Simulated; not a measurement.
# A point defect in SiC: what the electrons do

Supercell: a = 9.24 Å, b = 9.24 Å, c = 9.24 Å, α = 60.00°, β = 60.00°, γ = 60.00°.

All numbers below come from DFT PBE, scalar-relativistic, plane waves, PAW.

Core electrons are frozen (PAW), so the maps are meaningful between the atoms, not at the nuclei.

Part 1: The defect

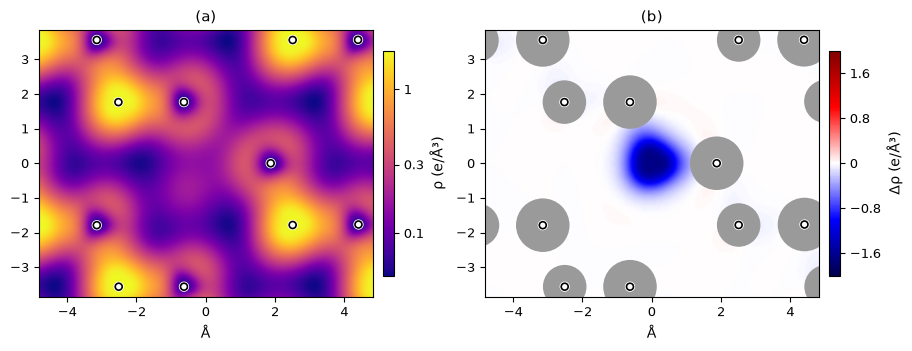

A point defect in SiC, in a 54-site supercell (relaxed): (a) valence pseudo-density and (b) its difference from the perfect crystal, on a plane through the defect site (centre) and two of its neighbours; periodic copies of the defect may show near the edges. Circles mark nuclei; grey discs cover the cores in (b).

Host space group F-43m; k mesh 2×2×2, Gaussian smearing of 0.05 eV; spin-polarised. Periodic copies of the defect are only 9.2 Å apart, so its states may overlap. The defect started at one place with small seeded moments; other sites and spin states weren't tried.

Which defect is it: a carbon vacancy, interstitial Li or a silicon vacancy?

Answer. A carbon vacancy: the site holds no atom, and the density that its bonds or shells gave is missing. Counted by group (filled d shells left out), the cell holds 4 valence electrons fewer than the perfect one, and no moment.

Part 2: States near the Fermi level

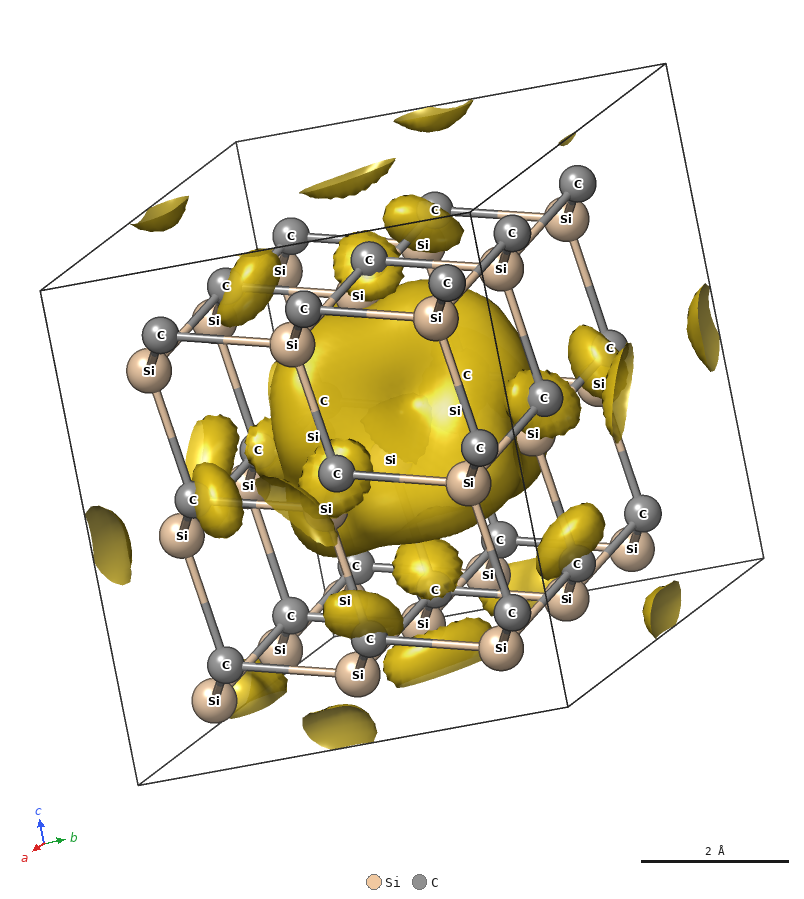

A carbon vacancy in SiC (54-site supercell, relaxed). Density of the Kohn–Sham states between −0.25 and +0.25 eV from the Fermi level, scaled to one electron: yellow surface at 0.005 1/Å³, in the supercell (defect at the centre) seen slightly off an axis.

Describe this state.

Answer. The summed density of these states is spread over much of the cell: about 25 % lies on the four atoms within 1.9 Å of the site, out of 53. The largest shares are on four Si atoms 1.9 Å from the site (25 % together). Shares are sums over atomic cells sized by the Bader volumes. Semilocal functionals tend to spread such a state over equivalent atoms; it may sit on fewer of them in truth. The cell has no gap at its Fermi level, and in so small a cell a shallow state also piles up near the site, so this doesn't show a bound level. Projected on a minimal set of atomic orbitals, a measure other than the cells, its character is Si 3p (60 %), C 2s (20 %) and Si 3s (15 %). The window holds 1.8 one-electron states a cell. The perfect supercell's gap on this k mesh is 1.4 eV (semilocal functionals narrow gaps, and a coarse mesh can miss the band edges).

Part 3: Changing the charge

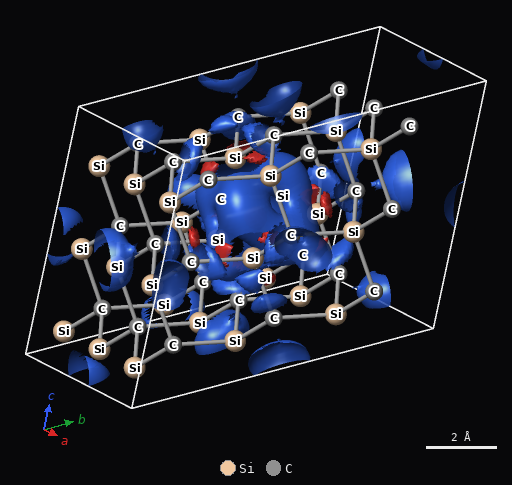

A carbon vacancy in SiC (54-site supercell, charge +2 at the neutral defect's positions). Change of density from the neutral defect, for each electron removed, positive where density is lost: blue surfaces at +0.005 and red ones at −0.005 1/Å³, in the supercell (defect at the centre) seen slightly off an axis (the regions close to the nuclei are left out). Cores are masked to 0.8 Å (Si) and 0.6 Å (C).

Host space group F-43m; k mesh 2×2×2, Gaussian smearing of 0.05 eV; spin-polarised; the charge is compensated by a uniform background, with no correction for the cell's size. Periodic copies of the defect are only 9.2 Å apart, so its states may overlap. The defect started at one place with small seeded moments; other sites and spin states weren't tried.

Where does the charge come from or go?

Answer. The map is the change of the whole density, so it holds the host's screening as well as the carrier: about 25 % of it stands above the even share that like atoms far from the site hold, and about 15 % lies on the four atoms within 1.9 Å of the site, out of 53.
Shares are sums over atomic cells sized by the Bader volumes.
Neither charge state keeps a moment in this calculation.
The neutral cell has no gap at its Fermi level: its highest electrons sit in a partly filled band, so moments needn't be whole; PBE's narrow gaps, its spreading of carriers and the small cell can add to this.

Run times: 4 min (neutral defect), 3.6 s (perfect supercell), 34 s (state densities) and 3.9 min (charged defect), on 4 threads of Arm Neoverse V1, on a shared host.
